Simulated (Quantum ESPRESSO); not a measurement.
# The crystal structure of LaPd₃S₄

LaPd₃S₄ (space group Pm3̄n, No. 223); a = 6.634 Å. Cell and atoms were relaxed with LDA in Quantum ESPRESSO.

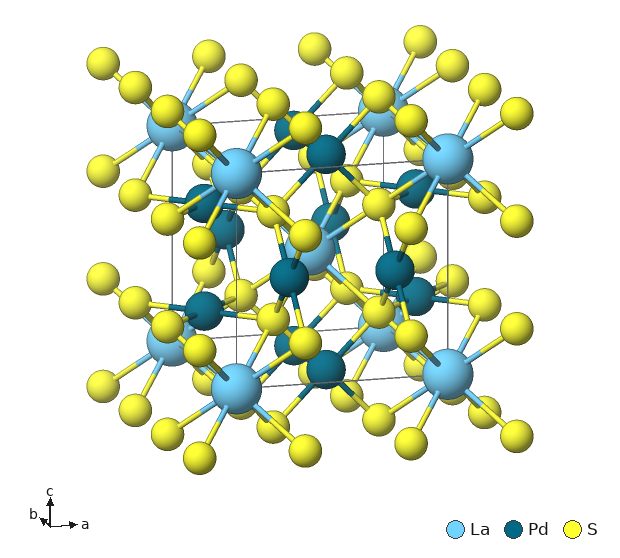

Thin lines mark the conventional cell. Atoms beyond the cell are drawn where they complete the neighbours of those inside.

**How many S atoms surround each La, and how are they arranged?** Eight S, at the corners of a regular cube, 2.87 Å away.

**How many S atoms surround each Pd, and how are they arranged?** Four S, in a flat square, 2.35 Å away.

**And seen from S: to which atoms is it bound?** To two La and three Pd.

The run (Quantum ESPRESSO's pw.x, cell relaxation, LDA, LaPd3S4, 16 atoms, k-mesh 4×4×4, cutoff 612.3 eV) took 32 min on 4 MPI ranks of Arm Neoverse N1, shared host.

[This study's Quantum ESPRESSO runs used version 7.5.]
